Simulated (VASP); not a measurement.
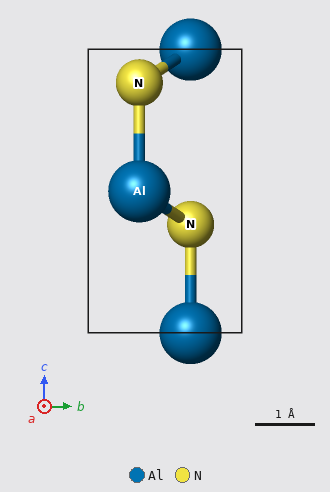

The structure as given in the input (ball-and-stick view of the cell of the calculation, along the a axis). Near neighbours in the crystal (not all of them lie inside the picture): Al has 4 N at 1.85 to 1.86 Å; N has 4 Al at 1.85 to 1.86 Å.

Run report: AlN, Born-charge calculation (part 1 of 2)

System: AlN (P6₃mc, 4 atoms in the cell).
Method: Kohn-Sham DFT of a periodic cell, LDA, VASP PAW LDA potentials, recommended, no spin polarisation (VASP 6.6.1).

The structure derives from an entry of the Crystallography Open Database.

INCAR:
```
SYSTEM = AlN
  PREC = Accurate
  ENCUT = 350
  EDIFF = 1E-8
  ISMEAR = 0
  SIGMA = 0.02
  LREAL = .FALSE.
  LASPH = .TRUE.
  NELM = 80
  ALGO = Fast
  ISIF = 2
  LWAVE = .FALSE.
  LCHARG = .FALSE.
  LEPSILON = .TRUE.
  IBRION = 8
  NSW = 1
  KPAR = 4
```

KPOINTS:
```
Automatic mesh
0
G
  6 6 4
  0 0 0
```

POSCAR:
```
AlN                                     
1.0
    3.0509928383      0.0000000000      0.0000000000
   -1.5254964192      2.6422373029     -0.0000000000
    0.0000000000      0.0000000000      4.8686559982
  Al              N             
     2     2
Direct
     0.3333333300000021    0.6666666699999979    0.9985319312319763
     0.6666666699999979    0.3333333300000021    0.4985319312319761
     0.3333333300000021    0.6666666699999979    0.3814680687680264
     0.6666666699999979    0.3333333300000021    0.8814680687680263
```

Machine: 4 threads of Intel Xeon @ 2.90GHz (Ice Lake), 64 GiB of memory available, shared host.

Launch command:
```bash
cat potpaw_LDA.64/Al/POTCAR potpaw_LDA.64/N/POTCAR > POTCAR
mpirun -np 4 vasp_std > vasp.out
```

OSZICAR:
```
N       E                     dE             d eps       ncg     rms          rms(c)
DAV:   1     0.293248882668E+02    0.29325E+02   -0.61071E+03   504   0.868E+02
DAV:   2    -0.352976681965E+02   -0.64623E+02   -0.58390E+02   668   0.186E+02
DAV:   3    -0.378908756379E+02   -0.25932E+01   -0.25862E+01   664   0.410E+01
DAV:   4    -0.379062712971E+02   -0.15396E-01   -0.15394E-01   556   0.365E+00
DAV:   5    -0.379064444383E+02   -0.17314E-03   -0.17314E-03   644   0.381E-01    0.125E+01
RMM:   6    -0.328586921891E+02    0.50478E+01   -0.15430E+01   504   0.261E+01    0.463E+00
RMM:   7    -0.328252165478E+02    0.33476E-01   -0.13805E+00   504   0.748E+00    0.307E+00
RMM:   8    -0.327747052773E+02    0.50511E-01   -0.16529E-01   504   0.393E+00    0.389E-01
RMM:   9    -0.327705273621E+02    0.41779E-02   -0.19693E-02   504   0.999E-01    0.284E-01
RMM:  10    -0.327711066030E+02   -0.57924E-03   -0.24984E-03   505   0.393E-01    0.359E-01
[... 134 further cycles ...]
RMM:   3    -0.249373974802E+00   -0.99354E-04   -0.25970E-03   932   0.313E-01    0.934E-02
RMM:   4    -0.250718272849E+00   -0.13443E-02   -0.10946E-03   965   0.196E-01    0.255E-02
RMM:   5    -0.250936353716E+00   -0.21808E-03   -0.50809E-05   966   0.377E-02    0.733E-03
RMM:   6    -0.251022550455E+00   -0.86197E-04   -0.63157E-06  1020   0.766E-03    0.218E-03
RMM:   7    -0.251015880372E+00    0.66701E-05    0.48681E-07   983   0.279E-03    0.390E-04
RMM:   8    -0.251017507975E+00   -0.16276E-05   -0.27463E-07  1027   0.351E-04    0.215E-04
RMM:   9    -0.251017671594E+00   -0.16362E-06   -0.16481E-07  1024   0.130E-04    0.213E-05
RMM:  10    -0.251017775846E+00   -0.10425E-06   -0.49104E-08  1042   0.292E-05    0.114E-05
RMM:  11    -0.251017790008E+00   -0.14161E-07    0.45044E-09  1063   0.161E-05    0.257E-06
RMM:  12    -0.251017791826E+00   -0.18177E-08   -0.18549E-08  1004   0.125E-05    0.859E-07
 Linear response finished
```

Parts of OUTCAR:
```
SYSTEM = AlN
   PREC = Accurate
   ENCUT = 350
   EDIFF = 1E-8
   ISMEAR = 0
   LREAL = .FALSE.
   LASPH = .TRUE.
   NELM = 80
   ISIF = 2
   LEPSILON = .TRUE.
   IBRION = 8
   NSW = 1

 ion  position               nearest neighbor table
   1  0.333  0.667  0.999-   4 1.85   4 1.85   4 1.85   3 1.86   2 3.00   2 3.00   2 3.00   2 3.00
                             2 3.00   2 3.00
   2  0.667  0.333  0.499-   3 1.85   3 1.85   3 1.85   4 1.86   1 3.00   1 3.00   1 3.00   1 3.00
                             1 3.00   1 3.00
   3  0.333  0.667  0.381-   2 1.85   2 1.85   2 1.85   1 1.86
   4  0.667  0.333  0.881-   1 1.85   1 1.85   1 1.85   2 1.86

  LATTYP: Found a hexagonal cell.
 ALAT       =     3.0509928383
 C/A-ratio  =     1.5957612018

  Lattice vectors:

 A1 = (   3.0509928383,   0.0000000000,   0.0000000000)
 A2 = (  -1.5254964192,   2.6422373029,   0.0000000000)
 A3 = (   0.0000000000,   0.0000000000,   4.8686559982)

Analysis of symmetry for initial positions (statically):
=====================================================================
 Subroutine PRICEL returns:
 Original cell was already a primitive cell.

 Routine SETGRP: Setting up the symmetry group for a
 hexagonal supercell.

 Subroutine GETGRP returns: Found 12 space group operations
 (whereof  6 operations were pure point group operations)
 out of a pool of 24 trial point group operations.

The static configuration has the point symmetry C_3v.
 The point group associated with its full space group is C_6v.

Analysis of symmetry for dynamics (positions and initial velocities):
=====================================================================
 Subroutine PRICEL returns:
 Original cell was already a primitive cell.

 Routine SETGRP: Setting up the symmetry group for a
 hexagonal supercell.

 Subroutine GETGRP returns: Found 12 space group operations
 (whereof  6 operations were pure point group operations)
 out of a pool of 24 trial point group operations.

The dynamic configuration has the point symmetry C_3v.
 The point group associated with its full space group is C_6v.

 Subroutine INISYM returns: Found 12 space group operations
 (whereof  6 operations are pure point group operations),
 and found     1 'primitive' translations

----------------------------------------------------------------------------------------

                                     Primitive cell

  volume of cell :      39.2484

  direct lattice vectors                    reciprocal lattice vectors
     3.050992838  0.000000000  0.000000000     0.327762159  0.189233571  0.000000000
    -1.525496419  2.642237303  0.000000000     0.000000000  0.378467142  0.000000000
     0.000000000  0.000000000  4.868655998     0.000000000  0.000000000  0.205395493

  length of vectors
     3.050992838  3.050992837  4.868655998     0.378467142  0.378467142  0.205395493

  position of ions in fractional coordinates (direct lattice)
     0.333333330  0.666666670  0.998531931
     0.666666670  0.333333330  0.498531931
     0.333333330  0.666666670  0.381468069
     0.666666670  0.333333330  0.881468069

  ion indices of the primitive-cell ions
   primitive index   ion index
                 1           1
                 2           2
                 3           3
                 4           4

----------------------------------------------------------------------------------------

 KPOINTS: Automatic mesh

Automatic generation of k-mesh.
 Grid dimensions read from file:
 generate k-points for:    6    6    4

 Generating k-lattice:

  Cartesian coordinates                     Fractional coordinates (reciprocal lattice)
     0.054627027  0.031538928  0.000000000     0.166666667  0.000000000  0.000000000
     0.000000000  0.063077857  0.000000000     0.000000000  0.166666667  0.000000000
     0.000000000  0.000000000  0.051348873     0.000000000  0.000000000  0.250000000

  Length of vectors
     0.063077857  0.063077857  0.051348873

  Shift w.r.t. Gamma in fractional coordinates (k-lattice)
     0.000000000  0.000000000  0.000000000

 Subroutine IBZKPT returns following result:
 ===========================================

 Found     21 irreducible k-points:

 Following reciprocal coordinates:
            Coordinates               Weight
  0.000000  0.000000  0.000000      1.000000
  0.166667  0.000000  0.000000      6.000000
  0.333333  0.000000  0.000000      6.000000
  0.500000 -0.000000  0.000000      3.000000
  0.166667  0.166667  0.000000      6.000000
  0.333333  0.166667  0.000000     12.000000
  0.333333  0.333333  0.000000      2.000000
  0.000000  0.000000  0.250000      2.000000
  0.166667  0.000000  0.250000     12.000000
  0.333333  0.000000  0.250000     12.000000
  0.500000 -0.000000  0.250000      6.000000
  0.166667  0.166667  0.250000     12.000000
  0.333333  0.166667  0.250000     24.000000
  0.333333  0.333333  0.250000      4.000000
  0.000000  0.000000  0.500000      1.000000
  0.166667  0.000000  0.500000      6.000000
  0.333333  0.000000  0.500000      6.000000
  0.500000 -0.000000  0.500000      3.000000
  0.166667  0.166667  0.500000      6.000000
  0.333333  0.166667  0.500000     12.000000
  0.333333  0.333333  0.500000      2.000000
   k-points           NKPTS =     21   k-points in BZ     NKDIM =     21   number of bands    NBANDS=     12
   number of dos      NEDOS =    301   number of ions     NIONS =      4
   total plane-waves  NPLWV =  12000
   dimension x,y,z NGX =    20 NGY =   20 NGZ =   30
   dimension x,y,z NGXF=    40 NGYF=   40 NGZF=   60
   ions per type =               2   2
   NGX,Y,Z   is equivalent  to a cutoff of  10.90, 10.90, 10.24 a.u.
   NGXF,Y,Z  is equivalent  to a cutoff of  21.80, 21.80, 20.49 a.u.
 SYSTEM =  AlN
   PREC   = accura    normal or accurate (medium, high low for compatibility)
   ISTART =      0    job   : 0-new  1-cont  2-samecut
   ICHARG =      2    charge: 1-file 2-atom 10-const
   ISPIN  =      1    spin polarized calculation?
   LNONCOLLINEAR =      F non collinear calculations
   LSORBIT =      F    spin-orbit coupling
   LASPH  =      T    aspherical Exc in radial PAW
   ENCUT  =  350.0 eV  25.72 Ry    5.07 a.u.   4.65  4.65  7.43*2*pi/ulx,y,z
   NELM   =     80;   NELMIN=  2; NELMDL= -5     # of ELM steps
   EDIFF  = 0.1E-07   stopping-criterion for ELM
   LREAL  =      F    real-space projection
   EDIFFG = 0.1E-06   stopping-criterion for IOM
   NSW    =      1    number of steps for IOM
   IBRION =      8    ionic relax: 0-MD 1-quasi-New 2-CG
   NFREE  =      0    steps in history (QN), initial steepest desc. (CG)
   ISIF   =      2    stress and relaxation
   ISYM   =      2    0-nonsym 1-usesym 2-fastsym
   POTIM  = 0.5000    time-step for ionic-motion
   TEBEG  =    0.0;   TEEND  =   0.0 temperature during run
   PSTRESS=    0.0 pullay stress
   NELECT =      16.0000    total number of electrons
   NUPDOWN=      -1.0000    fix difference up-down
   EMIN   =  10.00;   EMAX   =-10.00  energy-range for DOS
   EFERMI =   0.00;   METHOD = LEGACY
   ISMEAR =     0;   SIGMA  =   0.02  broadening in eV -4-tet -1-fermi 0-gaus
   EFERMI_NEDOS =   21; number of points for ismear=-14 and -15
   IALGO  =     68    algorithm
   IMIX   =      4    mixing-type and parameters
     AMIX     =   0.40;   BMIX     =  1.00
     AMIX_MAG =   1.60;   BMIX_MAG =  1.00
  volume/ion in A,a.u.               =       9.81        66.22
  Fermi-wavevector in a.u.,A,eV,Ry     =   1.213875  2.293892 20.048097  1.473494
  Thomas-Fermi vector in A             =   2.349313
   LORBIT       =      0    0 simple, 1 ext, 2 COOP (PROOUT), +10 PAW based schemes
   GGA     = CA    functional components
   LHFCALC =     F    Hartree Fock is set to
   AEXX    =    0.0000 exact exchange contribution
   IVDW    =     0    specifies the selected vdW correction
   LEPSILON=     T    determine dielectric tensor
   LRPA    =     F    only Hartree local field effects (RPA)
 non-spin polarized calculation
 RMM-DIIS sequential band-by-band and
 Gauss-broadening in eV      SIGMA  =   0.02
  energy-cutoff  :      350.00
  volume of cell :       39.25
 maximum number of plane-waves:       592
 NGX is ok and might be reduce to    20
   NGX =  9   NGY =  9   NGZ = 15

--------------------------------------- Ionic step        1  -------------------------------------------

 number of electron      16.0000003 magnetization

 E-fermi :   6.6462     XC(G=0): -11.5197     alpha+bet :-16.9091

 val. band max:        6.5312327955   @ k =   0.0000   0.0000   0.0000
 cond. band min:      11.2737290405   @ k =   0.0000   0.0000   0.0000
 fundamental gap:      4.7424962450
 Fermi energy:         6.6461937661

 k-point     1 :       0.0000    0.0000    0.0000
  band No.  band energies     occupation
      1      -8.9338      2.00000
      2      -6.5056      2.00000
      3       0.1919      2.00000
      4       5.5947      2.00000
      5       5.5947      2.00000
      6       6.2728      2.00000
      7       6.2728      2.00000
      8       6.5312      2.00000
      9      11.2737      0.00000
     10      13.5627      0.00000
     11      17.5818      0.00000
     12      17.8763      0.00000

 k-point     2 :       0.1667    0.0000    0.0000
  band No.  band energies     occupation
      1      -8.5550      2.00000
      2      -6.2971      2.00000
      3       0.6274      2.00000
      4       4.1093      2.00000
      5       4.9858      2.00000
      6       5.1724      2.00000
      7       6.1964      2.00000
      8       6.3470      2.00000
      9      12.4876      0.00000
     10      14.5836      0.00000
     11      15.8855      0.00000
     12      16.5706      0.00000

 k-point     3 :       0.3333    0.0000    0.0000
  band No.  band energies     occupation
      1      -7.5639      2.00000
      2      -5.9258      2.00000
      3       1.7793      2.00000
      4       1.8379      2.00000
      5       3.0732      2.00000
      6       4.5449      2.00000
      7       5.5965      2.00000
      8       5.9403      2.00000
      9      12.8884      0.00000
     10      13.2820      0.00000
     11      14.9043      0.00000
     12      17.1923      0.00000

 k-point     4 :       0.5000   -0.0000    0.0000
  band No.  band energies     occupation
      1      -6.7336      2.00000
      2      -5.9513      2.00000
      3       0.7836      2.00000
      4       2.1725      2.00000
      5       2.9841      2.00000
      6       4.2884      2.00000
      7       4.6266      2.00000
      8       5.7938      2.00000
      9      12.3568      0.00000
     10      12.3678      0.00000
     11      15.1255      0.00000
     12      17.1424      0.00000

 k-point     5 :       0.1667    0.1667    0.0000
  band No.  band energies     occupation
      1      -7.8636      2.00000
      2      -5.9980      2.00000
      3       1.4541      2.00000
      4       2.9643      2.00000
      5       2.9788      2.00000
      6       4.7551      2.00000
      7       5.5545      2.00000
      8       5.8955      2.00000
      9      13.7135      0.00000
     10      14.0686      0.00000
     11      15.2480      0.00000
     12      15.9918      0.00000

 [... the levels of 15 k-points are left out ...]

 k-point    21 :       0.3333    0.3333    0.5000
  band No.  band energies     occupation
      1      -6.0707      2.00000
      2      -6.0707      2.00000
      3       1.4497      2.00000
      4       1.4497      2.00000
      5       2.3701      2.00000
      6       2.3701      2.00000
      7       5.7228      2.00000
      8       5.7228      2.00000
      9      14.0413      0.00000
     10      14.0413      0.00000
     11      14.5807      0.00000
     12      14.5807      0.00000

  FORCE on cell =-STRESS in cart. coord.  units (eV):
  Direction    XX          YY          ZZ          XY          YZ          ZX
  --------------------------------------------------------------------------------------
  -------------------------------------------------------------------------------------
  Total       -0.0733208     -0.0733208     -0.0871054      0.0000000      0.0000000      0.0000000
  in kB       -2.9930630     -2.9930630     -3.5557708      0.0000000      0.0000000      0.0000000
  external PRESSURE =      -3.1806323 kB  Pullay stress =       0.0000000 kB

 VOLUME and BASIS-vectors are now :
 -----------------------------------------------------------------------------
  energy-cutoff  :      350.00
  volume of cell :       39.25
      direct lattice vectors                 reciprocal lattice vectors
     3.050992838  0.000000000  0.000000000     0.327762159  0.189233571  0.000000000
    -1.525496419  2.642237303  0.000000000     0.000000000  0.378467142  0.000000000
     0.000000000  0.000000000  4.868655998     0.000000000  0.000000000  0.205395493

 POSITION                                       TOTAL-FORCE (eV/Angst)
```

Cost: the VASP run behind this (4 atoms in its input) took 29 s of wall time on 4 MPI ranks of Intel Xeon Platinum 8375C (Ice Lake). The machine was shared, so the time is rough.
